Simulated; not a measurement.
# Pt: phonon widths from electron–phonon coupling

Pt, cubic, space group Fm3̄m (No. 225); a = 3.971 Å. Computed with PBE: phonons by linear response on 6 × 6 × 6 wavevectors and couplings interpolated to a 24 × 24 × 24 mesh, at the computed lattice constants. The area of each dot shows the half width of that phonon.

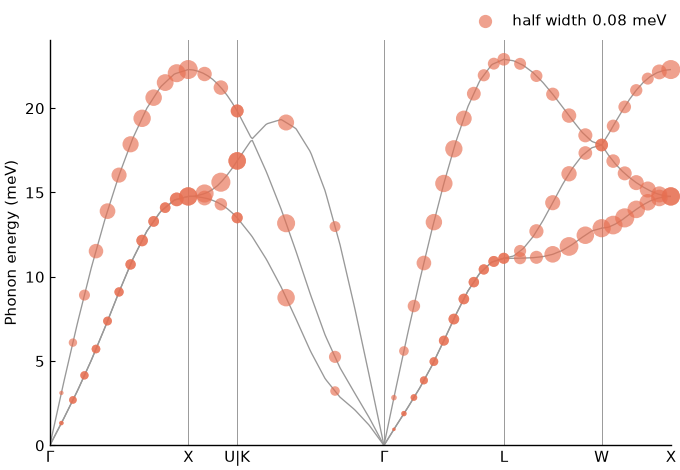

Phonons decay into electron–hole pairs, which gives them a width. The largest half width on these lines is 0.17 meV, for a phonon of 13.5 meV between W and X, about 33 % of the way from W. Dots stand at the 42 wavevectors for which widths are at hand; bare stretches of the lines say nothing on damping. Summed over the whole zone the coupling constant is λ = 0.56.

Spin–orbit coupling is left out; with Pt in the crystal it can change these values noticeably.

Measured cost: 23 min on 4 threads of Intel Xeon Platinum 8375C at 2.90GHz (Ice Lake), shared host (DFPT phonons and electron-phonon coupling, PBE, Pt, 1 atom, k-mesh 18×18×18, cutoff 420 eV, q-mesh 6×6×6, dense mesh 24×24×24).
